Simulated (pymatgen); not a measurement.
# Powder pattern of MgIn₂S₄

MgIn₂S₄ is cubic, space group Fd3̄m (No. 227). What is shown is a simulation from the crystal structure: Mo Kα₁ radiation (0.7093 Å), from 1° to 35°, kinematic theory, B factors of 1.3 to 1.6 Å². Only the 25 strongest lines are included.

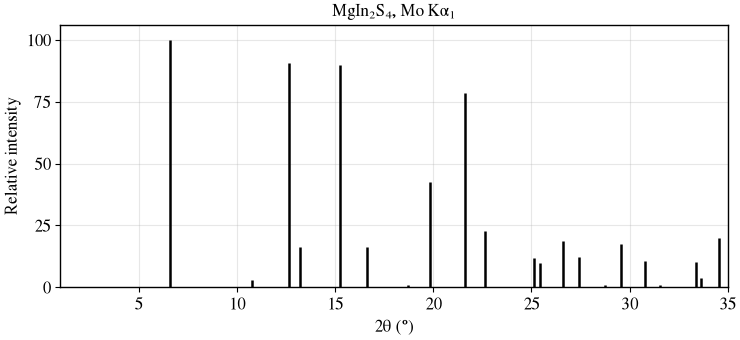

**The line at 12.64° is (311). How long is the edge of the cubic cell?** a = d√11 = 3.222 × 3.317 = 10.69 Å.

**Where would the line at 12.64° stand with Cu Kα radiation (1.54184 Å)?** The spacing stays at 3.222 Å, so sin θ = 1.54184 / (2 × 3.222) = 0.2393 and 2θ = 27.7°.

**What d belongs to the highest line, at 2θ = 6.59°?** d = λ / (2 sin θ) = 0.7093 / (2 × sin 3.295°) = 6.170 Å; the planes are (111).

The run (pymatgen, X-ray powder pattern, MgIn2S4) took 1.9 s on 1 thread of Arm Neoverse V1, shared host.
